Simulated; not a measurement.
# Bands by layer and vacuum level of the (110) face of fcc Ag (8-atom slab), part 3 of 3

Aim: the bands that angle-resolved photoemission would see on the (110) face of fcc Ag (8-atom slab), and the vacuum level. Spin–orbit coupling is left out of the bands unless a step names it.

What experiments report for this system:
- Band energy, Shockley-type surface state, relative to Fermi level: -0.055 eV (high-resolution photoemission; clean Ag(110) crystal, earlier characterisation; 300 K; surface state, not a bulk band; from the group's earlier home-laboratory measurement, cited to a reference). Quoted in “Natural linewidth analysis of d-band photoemission from Ag(110)”, 2000, arxiv:cond-mat/0010057.

DFT, PBEsol, plane-wave PAW, scalar-relativistic; PAW set soft_1.

So far, work function, upper face (eV): step 3 (relaxation) 4.31; step 4 (layer-resolved bands, DOS and potential) 4.31.

## Step 5: Z+1 stand-in on atom 1

System of this step: CdAg31. The cell holds 32 atoms: 1 Cd and 31 Ag. Cell: a = 8.171 Å, b = 5.778 Å, c = 23.111 Å, α = 90.0°, β = 90.0°, γ = 90.0°. It derives from Ag. Regions: L1, 4 atoms (1 Cd and 3 Ag); L2, 4 atoms (4 Ag); L3, 4 atoms (4 Ag); mid, 8 atoms (8 Ag); rest, 12 atoms (12 Ag). Vacuum lies along c.

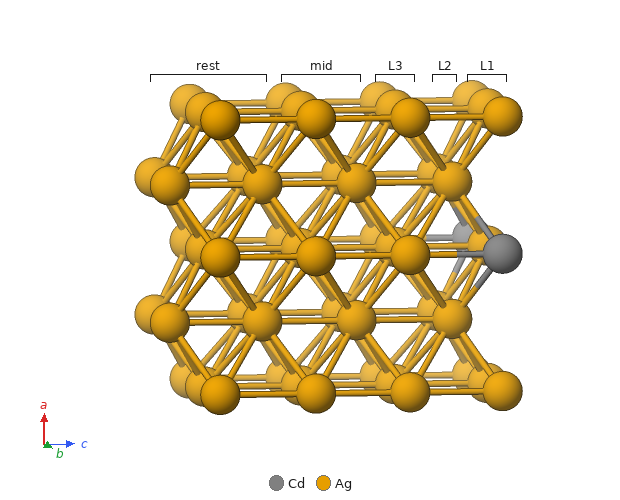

The cell of this step (cadmium grey, silver orange). Some periodic images of atoms are drawn too.

An atom with a screened core hole acts much like the next element, so total energies with that element on different sites give core-level shifts. The cell is repeated 2×2×1 to part the stand-in from its images.

input.yaml reads:

```yaml
crystal:
  lattice:
    - [8.171, 0.0, 0.0]
    - [0.0, 5.777769509, 0.0]
    - [0.0, 0.0, 23.1110966409]
  atoms:
    - { symbol: Cd, position: [0.5, 0.0, 0.7111496233] }
    - { symbol: Ag, position: [0.5, 0.5, 0.7111496233] }
    - { symbol: Ag, position: [1.0, 0.0, 0.7111496233] }
    - { symbol: Ag, position: [1.0, 0.5, 0.7111496233] }
    - { symbol: Ag, position: [0.25, 0.25, 0.6555645366] }
    - { symbol: Ag, position: [0.25, 0.75, 0.6555645366] }
    - { symbol: Ag, position: [0.75, 0.25, 0.6555645366] }
    - { symbol: Ag, position: [0.75, 0.75, 0.6555645366] }
    - { symbol: Ag, position: [0.5, 0.0, 0.5911116463] }
    - { symbol: Ag, position: [0.5, 0.5, 0.5911116463] }
    - { symbol: Ag, position: [1.0, 0.0, 0.5911116463] }
    - { symbol: Ag, position: [1.0, 0.5, 0.5911116463] }
    - { symbol: Ag, position: [0.25, 0.25, 0.531249975] }
    - { symbol: Ag, position: [0.25, 0.75, 0.531249975] }
    - { symbol: Ag, position: [0.75, 0.25, 0.531249975] }
    - { symbol: Ag, position: [0.75, 0.75, 0.531249975] }
    - { symbol: Ag, position: [0.5, 0.0, 0.468750025] }
    - { symbol: Ag, position: [0.5, 0.5, 0.468750025] }
    - { symbol: Ag, position: [1.0, 0.0, 0.468750025] }
    - { symbol: Ag, position: [1.0, 0.5, 0.468750025] }
    - { symbol: Ag, position: [0.25, 0.25, 0.4088883537] }
    - { symbol: Ag, position: [0.25, 0.75, 0.4088883537] }
    - { symbol: Ag, position: [0.75, 0.25, 0.4088883537] }
    - { symbol: Ag, position: [0.75, 0.75, 0.4088883537] }
    - { symbol: Ag, position: [0.5, 0.0, 0.3444354634] }
    - { symbol: Ag, position: [0.5, 0.5, 0.3444354634] }
    - { symbol: Ag, position: [1.0, 0.0, 0.3444354634] }
    - { symbol: Ag, position: [1.0, 0.5, 0.3444354634] }
    - { symbol: Ag, position: [0.25, 0.25, 0.2888503767] }
    - { symbol: Ag, position: [0.25, 0.75, 0.2888503767] }
    - { symbol: Ag, position: [0.75, 0.25, 0.2888503767] }
    - { symbol: Ag, position: [0.75, 0.75, 0.2888503767] }
kpoints:
  mp_grid: { grid: [6, 8, 1] }
scf:
  occupations: { method: fermi_dirac, width: 0.05 }
  n_extra_bands: 10
hamiltonian:
  xc: pbesol
  pseudopotentials: { kind: paw, paw: { folder: soft_1 }, xc_functional: pbe }
output:
  forces: true
  write_potential: true
  volumetric_format: []
efield:
  axis: 3
  dipole_correction: true
```

Command:

```sh
dft run input.yaml --threads 8 --pin off --max-ram 22528MiB --backend cpu --events-out ev --progress --plain --runs-dir out
```

Numbers of over 12 decimals in the logs are rounded to 6 here.

Output:

```text
[...]
Crystal: 32 atoms, lattice volume = 1091.078 Å³
Basis set: ecut = 420 eV, 21337 PW (Γ), exchange–correlation on 120×80×320 points (8 copies of the dense FFT grid, shifted against one another)
Bands: 315, of which v1, the nominal top of the filled ones, is band 305 counted from 1 (304 counted from 0)
Symmetry: 4 space group operations
[...]
k-points: 20 of 48
[...]
SCF iter   1: F=—  HF=-241378.741915 eV  |F-HF|=—  |Δ(HF+E_count)|=         —  Δρ=5.37e-2  dr2=3.58e1  ethr=3.10e-3  p=-0.000 e·Å  D=-1.36e-7 V/Å  ΔV_dip=0.00 eV  dr2_dipole=1.97e-1  V_vac-E_F(+/−)=4.69/4.69 eV  ⟨swp⟩=6.0  Hψ=24128  notcnv=0
efield: sawtooth ramp at fractional position 0.9500 (placed from the atoms, in the widest stretch of the axis that holds none; the zero of the levels goes with the place), width 0.1000; the density the first Hamiltonian is built on has a dipole p = -0.000 e·Å; the dipole correction subtracts the counter field D = -1.36e-7 V/Å, which shifts the + side's vacuum level by +0.00 eV against the − side's; the planar-averaged density in the ramp window peaks in size at 1.2e-5 e/Å³
[...]
SCF iter   2: F=—  HF=-241384.826637 eV  |F-HF|=—  |Δ(HF+E_count)|=    6.08e0  Δρ=7.49e-2  dr2=5.02e1  ethr=3.10e-3  p=0.028 e·Å  D=4.67e-3 V/Å  ΔV_dip=-0.11 eV  dr2_dipole=1.01e-2  V_vac-E_F(+/−)=4.22/4.33 eV  ⟨swp⟩=3.0  Hψ=17969  notcnv=0  defer=6
[...]
SCF iter  10: F=-241369.008579 eV  HF=-241369.008579 eV  |F-HF|=7.70e-8  |Δ(HF+E_count)|=   1.18e-7  Δρ=2.56e-6  dr2=8.23e-8  ethr=1.64e-11  p=0.023 e·Å  D=3.84e-3 V/Å  ΔV_dip=-0.09 eV  dr2_dipole=3.20e-9  V_vac-E_F(+/−)=4.25/4.34 eV  ⟨swp⟩=10.8  Hψ=50428  notcnv=0
WARN: efield: at this solve's end the planar-averaged density reaches 1.06e-5 e/Å³ inside the ramp window [0.9067, 0.0933] (bound 1e-5 e/Å³); by the running means of the window's planes the mean density over a ramp is at most 1.04e-5 e/Å³, which is held to the bound (the quickstart, § The vacuum guard, A window that rings); the window's nearer edge stands 4.52 Å from this solve's nearest atom along the axis. Its work [...]
SCF 1 converged in 10 iterations: F = -241369.008579 eV  dr2 = 8.23e-8
[...]
SCF converged after 10 iterations
Free energy (F): -241369.008579 eV
[...]
Internal energy: -241368.925230 eV  (E = F + TS)
E sigma→0 (E₀):  -241368.966905 eV
Entropy (-TS):   -0.083349 eV (-2.605 meV/atom)
Fermi energy:    6.435744 eV
Dipole field:    D = 0.003874 V/Å  (p = 0.023359 e·Å, saw-weighted, corrected)
Work function:   Φ+ = 4.2497 eV   Φ− = 4.3392 eV
Levels:          The Fermi level and band energies are counted from a zero that moves with the ramp; work functions are not
Vacuum region:   at the solve's end the planar-averaged density reaches 1.06e-5 e/Å³ inside the ramp window [0.9067, 0.0933] (bound 1e-5 e/Å³); by the running means of the window's planes the mean density over a ramp is at most 1.04e-5 e/Å³, which is held to the bound (the quickstart, § The vacuum guard, A window that rings)
[...]
--- Forces (eV/Å), atoms counted from 1 ---
  atom   1  Cd    -0.00000000     0.00000000     0.42172541
  atom   2  Ag    -0.00000000    -0.00000000     0.06464982
  atom   3  Ag    -0.00000000    -0.00000000     0.00374733
  atom   4  Ag    -0.00000000     0.00000000     0.00760894
  atom   5  Ag    -0.09564275     0.05183365    -0.02394667
  atom   6  Ag    -0.09564275    -0.05183365    -0.02394667
  atom   7  Ag     0.09564275     0.05183365    -0.02394667
  atom   8  Ag     0.09564275    -0.05183365    -0.02394667
  atom   9  Ag     0.00000000    -0.00000000    -0.23656372
  atom  10  Ag     0.00000000    -0.00000000    -0.05531511
  atom  11  Ag    -0.00000000     0.00000000     0.01411969
  atom  12  Ag    -0.00000000    -0.00000000     0.00150572
  atom  13  Ag    -0.00176719    -0.00700006    -0.00742963
  atom  14  Ag    -0.00176719     0.00700006    -0.00742963
  atom  15  Ag     0.00176719    -0.00700006    -0.00742963
  atom  16  Ag     0.00176719     0.00700006    -0.00742963
  atom  17  Ag     0.00000000     0.00000000    -0.00955092
  atom  18  Ag    -0.00000000    -0.00000000     0.01953952
  atom  19  Ag    -0.00000000     0.00000000     0.03027175
  atom  20  Ag    -0.00000000    -0.00000000     0.04309911
  atom  21  Ag    -0.00215477     0.00173364    -0.01814926
  atom  22  Ag    -0.00215477    -0.00173364    -0.01814926
  atom  23  Ag     0.00215477     0.00173364    -0.01814926
  atom  24  Ag     0.00215477    -0.00173364    -0.01814926
  atom  25  Ag     0.00000000     0.00000000    -0.03719258
  atom  26  Ag     0.00000000     0.00000000    -0.02589120
  atom  27  Ag    -0.00000000    -0.00000000     0.00066675
  atom  28  Ag     0.00000000     0.00000000    -0.00363895
  atom  29  Ag     0.00429012     0.00270201    -0.01016521
  atom  30  Ag     0.00429012    -0.00270201    -0.01016521
  atom  31  Ag    -0.00429012     0.00270201    -0.01016521
  atom  32  Ag    -0.00429012    -0.00270201    -0.01016521
  max |Σ_I F_I| component: 1.85e-5 eV/Å
--- Band table (eV; the first three rows and the last of 20) ---
  k-point 0: bands = [... 301 lower, 5.9754, 6.1396, 6.3088, 6.3179, 6.4112, 6.4521, 7.0609, 7.0895, ... 6 higher]
  k-point 1: bands = [... 301 lower, 6.0254, 6.0792, 6.0941, 6.1964, 6.3333, 7.0508, 7.2258, 7.3125, ... 6 higher]
  k-point 2: bands = [... 301 lower, 5.4852, 5.5303, 6.1825, 6.2951, 6.5383, 6.5611, 6.6874, 6.8102, ... 6 higher]
  k-point 19: bands = [... 301 lower, 5.9751, 6.0206, 6.0260, 7.4872, 7.5755, 7.6352, 7.6472, 7.6669, ... 6 higher]
```

Elapsed: 3.6 min, on 8 threads of Arm Neoverse V2, shared host; peak memory 14 GiB; 29 min of CPU time.

Numbers from this step:

```yaml
free_energy: -241369.0086 eV
energy_at_zero_smearing: -241368.9669 eV
smearing_term_ts: 0.08335 eV
fermi_energy: 6.436 eV
symmetry_operations: 4
```

## Step 6: Z+1 stand-in on atom 5

System of this step: CdAg31. The cell holds 32 atoms: 31 Ag and 1 Cd. Its edges and angles: a = 8.171 Å, b = 5.778 Å, c = 23.111 Å, α = 90.0°, β = 90.0°, γ = 90.0°. It derives from Ag. Regions: L1, 4 atoms (4 Ag); L2, 4 atoms (1 Cd and 3 Ag); L3, 4 atoms (4 Ag); mid, 8 atoms (8 Ag); rest, 12 atoms (12 Ag). Vacuum lies along c.

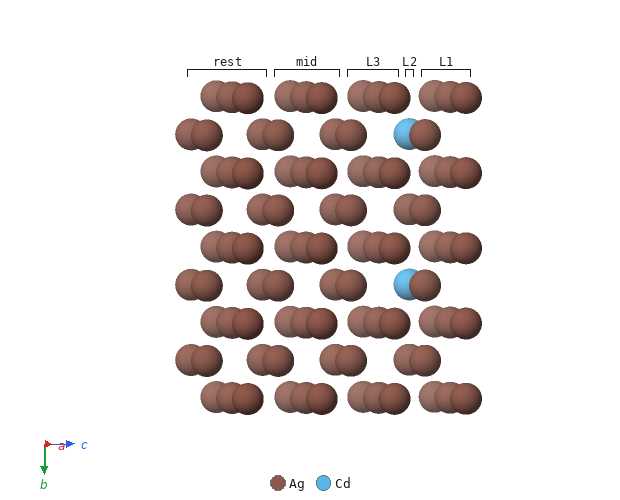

The cell of this step (silver brown, cadmium blue). 1×2×1 cells are drawn. Some periodic images of atoms are drawn too.

The same swap on atom 5.

Changes to input.yaml since step 5:

```diff
@@ -6,3 +6,3 @@
   atoms:
-    - { symbol: Cd, position: [0.5, 0.0, 0.7111496233] }
+    - { symbol: Ag, position: [0.5, 0.0, 0.7111496233] }
     - { symbol: Ag, position: [0.5, 0.5, 0.7111496233] }
@@ -10,3 +10,3 @@
     - { symbol: Ag, position: [1.0, 0.5, 0.7111496233] }
-    - { symbol: Ag, position: [0.25, 0.25, 0.6555645366] }
+    - { symbol: Cd, position: [0.25, 0.25, 0.6555645366] }
     - { symbol: Ag, position: [0.25, 0.75, 0.6555645366] }
```

Output:

```text
[...]
Crystal: 32 atoms, lattice volume = 1091.078 Å³
Basis set: ecut = 420 eV, 21337 PW (Γ), exchange–correlation on 120×80×320 points (8 copies of the dense FFT grid, shifted against one another)
Bands: 315, of which v1, the nominal top of the filled ones, is band 305 counted from 1 (304 counted from 0)
Symmetry: 4 space group operations
[...]
k-point 0: bands = [... 301 lower, 6.0181, 6.1228, 6.2616, 6.3138, 6.3649, 6.4258, 7.0705, 7.0865, ... 6 higher]
  k-point 1: bands = [... 301 lower, 6.0527, 6.0545, 6.0606, 6.1484, 6.3191, 7.0735, 7.1924, 7.2448, ... 6 higher]
  k-point 2: bands = [... 301 lower, 5.4674, 5.4769, 6.2585, 6.2923, 6.4985, 6.5283, 6.6372, 6.8015, ... 6 higher]
  k-point 19: bands = [... 301 lower, 5.9461, 5.9700, 6.0261, 7.4484, 7.5287, 7.5849, 7.6147, 7.6873, ... 6 higher]
[key lines of the parts left out:]
SCF converged after 10 iterations
Free energy (F): -241368.847674 eV
Fermi energy:    6.425978 eV
Dipole field:    D = 0.000587 V/Å  (p = 0.003541 e·Å, saw-weighted, corrected)
Work function:   Φ+ = 4.3154 eV   Φ− = 4.3290 eV
```

Wall time 3.5 min (8 threads); peak memory 14 GiB; 28 min of CPU time.

This step gave:

```yaml
free_energy: -241368.8477 eV
energy_at_zero_smearing: -241368.8056 eV
smearing_term_ts: 0.08418 eV
fermi_energy: 6.426 eV
```

## Step 7: Z+1 stand-in on atom 9

System of this step: CdAg31. The cell holds 32 atoms: 31 Ag and 1 Cd. Its edges and angles: a = 8.171 Å, b = 5.778 Å, c = 23.111 Å, α = 90.0°, β = 90.0°, γ = 90.0°. It derives from Ag. Regions: L1, 4 atoms (4 Ag); L2, 4 atoms (4 Ag); L3, 4 atoms (1 Cd and 3 Ag); mid, 8 atoms (8 Ag); rest, 12 atoms (12 Ag). Vacuum lies along c.

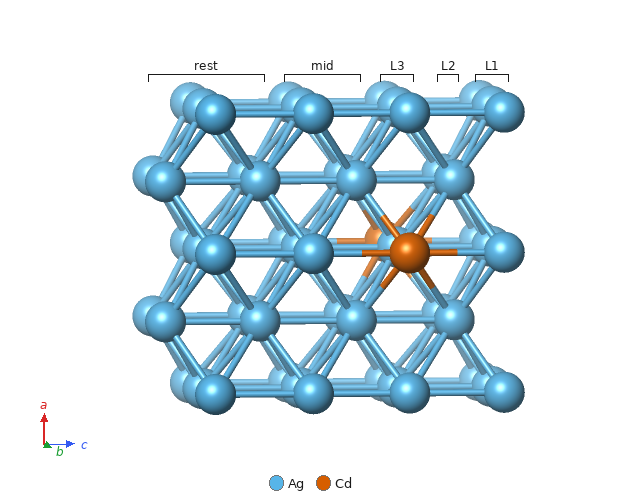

The cell of this step (silver blue, cadmium orange). Some periodic images of atoms are drawn too.

The same swap on atom 9.

Changes to input.yaml since step 6:

```diff
@@ -10,3 +10,3 @@
     - { symbol: Ag, position: [1.0, 0.5, 0.7111496233] }
-    - { symbol: Cd, position: [0.25, 0.25, 0.6555645366] }
+    - { symbol: Ag, position: [0.25, 0.25, 0.6555645366] }
     - { symbol: Ag, position: [0.25, 0.75, 0.6555645366] }
@@ -14,3 +14,3 @@
     - { symbol: Ag, position: [0.75, 0.75, 0.6555645366] }
-    - { symbol: Ag, position: [0.5, 0.0, 0.5911116463] }
+    - { symbol: Cd, position: [0.5, 0.0, 0.5911116463] }
     - { symbol: Ag, position: [0.5, 0.5, 0.5911116463] }
```

Output:

```text
[...]
Crystal: 32 atoms, lattice volume = 1091.078 Å³
Basis set: ecut = 420 eV, 21337 PW (Γ), exchange–correlation on 120×80×320 points (8 copies of the dense FFT grid, shifted against one another)
Bands: 315, of which v1, the nominal top of the filled ones, is band 305 counted from 1 (304 counted from 0)
Symmetry: 4 space group operations
[...]
k-point 0: bands = [... 301 lower, 6.0253, 6.0962, 6.2580, 6.3432, 6.3584, 6.4218, 7.0633, 7.1251, ... 6 higher]
  k-point 1: bands = [... 301 lower, 5.9796, 6.0344, 6.0674, 6.2418, 6.2905, 7.0496, 7.1305, 7.2826, ... 6 higher]
  k-point 2: bands = [... 301 lower, 5.4035, 5.4584, 6.2512, 6.2922, 6.5369, 6.5407, 6.7156, 6.7741, ... 6 higher]
  k-point 19: bands = [... 301 lower, 5.9673, 5.9766, 5.9950, 7.4395, 7.4552, 7.5149, 7.5978, 7.6512, ... 6 higher]
[key lines of the parts left out:]
SCF converged after 10 iterations
Free energy (F): -241368.804691 eV
Fermi energy:    6.424428 eV
Dipole field:    D = 0.000518 V/Å  (p = 0.003125 e·Å, saw-weighted, corrected)
Work function:   Φ+ = 4.3216 eV   Φ− = 4.3335 eV
```

Elapsed: 3.6 min, on 8 threads; peak memory 14 GiB; 29 min of CPU time.

Numbers from this step:

| Property | Result |
| --- | --- |
| free energy | -241368.8047 eV |
| energy at zero smearing | -241368.7648 eV |
| smearing term TS | 0.07982 eV |
| Fermi energy | 6.424 eV |

## Step 8: Z+1 stand-in on atom 13

System of this step: CdAg31. The cell holds 32 atoms: 31 Ag and 1 Cd. Cell: a = 8.171 Å, b = 5.778 Å, c = 23.111 Å, α = 90.0°, β = 90.0°, γ = 90.0°. It derives from Ag. Regions: L1, 4 atoms (4 Ag); L2, 4 atoms (4 Ag); L3, 4 atoms (4 Ag); mid, 8 atoms (1 Cd and 7 Ag); rest, 12 atoms (12 Ag). Vacuum lies along c.

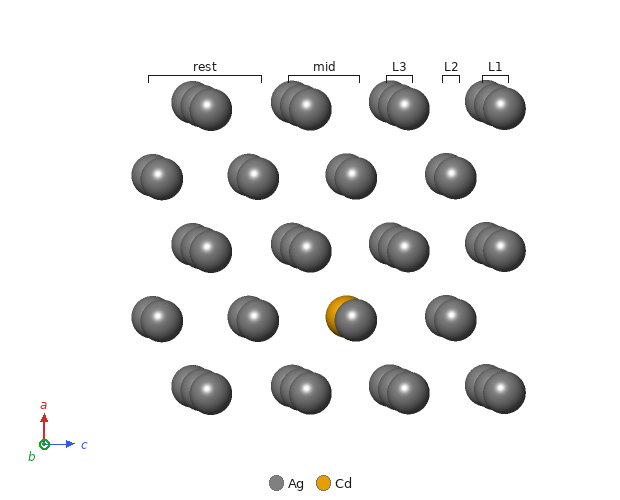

The cell of this step (silver grey, cadmium orange). Some periodic images of atoms are drawn too.

The same swap on atom 13.

Changes to input.yaml since step 7:

```diff
@@ -14,3 +14,3 @@
     - { symbol: Ag, position: [0.75, 0.75, 0.6555645366] }
-    - { symbol: Cd, position: [0.5, 0.0, 0.5911116463] }
+    - { symbol: Ag, position: [0.5, 0.0, 0.5911116463] }
     - { symbol: Ag, position: [0.5, 0.5, 0.5911116463] }
@@ -18,3 +18,3 @@
     - { symbol: Ag, position: [1.0, 0.5, 0.5911116463] }
-    - { symbol: Ag, position: [0.25, 0.25, 0.531249975] }
+    - { symbol: Cd, position: [0.25, 0.25, 0.531249975] }
     - { symbol: Ag, position: [0.25, 0.75, 0.531249975] }
```

Output:

```text
[...]
Crystal: 32 atoms, lattice volume = 1091.078 Å³
Basis set: ecut = 420 eV, 21337 PW (Γ), exchange–correlation on 120×80×320 points (8 copies of the dense FFT grid, shifted against one another)
Bands: 315, of which v1, the nominal top of the filled ones, is band 305 counted from 1 (304 counted from 0)
Symmetry: 4 space group operations
[...]
k-point 0: bands = [... 301 lower, 6.0333, 6.0889, 6.2841, 6.3351, 6.4029, 6.4132, 7.0581, 7.0614, ... 6 higher]
  k-point 1: bands = [... 301 lower, 6.0047, 6.0249, 6.0721, 6.2214, 6.2898, 7.0657, 7.0819, 7.3088, ... 6 higher]
  k-point 2: bands = [... 301 lower, 5.4137, 5.4371, 6.2643, 6.2816, 6.5599, 6.5674, 6.7093, 6.7756, ... 6 higher]
  k-point 19: bands = [... 301 lower, 5.9573, 5.9951, 6.0097, 7.4120, 7.4168, 7.4724, 7.5908, 7.6463, ... 6 higher]
[key lines of the parts left out:]
SCF converged after 10 iterations
Free energy (F): -241368.814433 eV
Fermi energy:    6.423059 eV
Dipole field:    D = -0.000137 V/Å  (p = -0.000825 e·Å, saw-weighted, corrected)
Work function:   Φ+ = 4.3323 eV   Φ− = 4.3292 eV
```

Wall time 3.6 min (8 threads); peak memory 14 GiB; 29 min of CPU time.

Numbers from this step:

| Quantity | Value |
| --- | --- |
| free energy | -241368.8144 eV |
| energy at zero smearing | -241368.7773 eV |
| smearing term TS | 0.07436 eV |
| Fermi energy | 6.423 eV |

## Step 9: Shifts from the Z+1 runs

An atom with a screened core hole acts like the next element, so the difference of two such total energies is the shift between the two sites; positive is more bound. Shifts count from the last listed atom of each element.

| atom | region | replaced by | shell meant | free energy (eV) | shift (eV) |
| --- | --- | --- | --- | --- | --- |
| Ag1 | layer 1 | Cd | 3d | -241369.009 | -0.19 |
| Ag5 | layer 2 | Cd | 3d | -241368.848 | -0.03 |
| Ag9 | layer 3 | Cd | 3d | -241368.805 | +0.01 |
| Ag13 | middle | Cd | 3d | -241368.814 | +0.00 |

The stand-in's nearest image is 5.8 Å away. The method gives no absolute levels and the same shift for every shell of an atom.

## Step 10: Outcome

```yaml
work_function: 4.31 eV
ag_4d_centre_of_the_filled_part_above_minus_10_ev_from_the_plotted_curve_middle: -4.38 eV
ag_4d_centre_of_the_filled_part_above_minus_10_ev_from_the_plotted_curve_layer_1: -4.03 eV
ag_4d_centre_of_the_filled_part_above_minus_10_ev_from_the_plotted_curve_layer_3: -4.39 eV
ag_core_shifts_among_the_listed_atoms_from_the_last_listed_one: -0.19 to +0.01 eV
```

The Fermi level of the (110) face of fcc Ag (8-atom slab) lies 4.31 eV below the vacuum. Only the strongest levels a point were stored, too few to count surface states. Core shifts by the Z+1 route: Ag -0.19 to +0.01 eV. Among the sites run, the most bound Ag 3d level is that of Ag9 (layer 3), bonded to 12 Ag; the least bound, 0.20 eV shallower, that of Ag1 (layer 1), bonded to 7 Ag. At 21.2 eV the valence spectrum has its highest listed peaks within 9.15 eV at 3.3 eV (Ag 4d) and 4.5 eV (Ag 4d). At 1486.7 eV the valence spectrum has its highest listed peaks within 9.15 eV at 3.3 eV (Ag 4d) and 4.5 eV (Ag 4d). The shell named is the one with most of the intensity, cross sections included, not always the one with most states there. In the main run, from 1486.7 eV towards hard X-rays the Ag 5s share grows by 10 points, as its cross section falls more slowly with photon energy than those of the shells it gains on. No difference from the measured values is worked out, since they weren't matched one to one with these outputs. Small or evenly spaced maxima in the DOS and spectra can be ripples of the k-mesh or the slab's few quantum-well levels. Spin–orbit coupling is left out, which matters for the heavy atoms here. The slab's own atoms span 9.8 Å, so bulk bands appear as a few quantum-well levels, and states of the two faces can mix. The program warns of density or levels in the vacuum in some of these runs, so vacuum levels and energy differences can be a little off.

[Logs are printed without paths, hosts, clocks, repeated set-up lines and the standing remarks that a program may print on its own settings, such as how far it seeks lower states.]

[Hosts, paths, dates, database ids (printed as entryN), source tags and the programs' standing remarks are cut or masked in the printed files.]

[Maps of the electrostatic potential energy from the program leave out the sawtooth potential of an applied field or a dipole correction, so their vacuum need not be flat; work functions include it.]
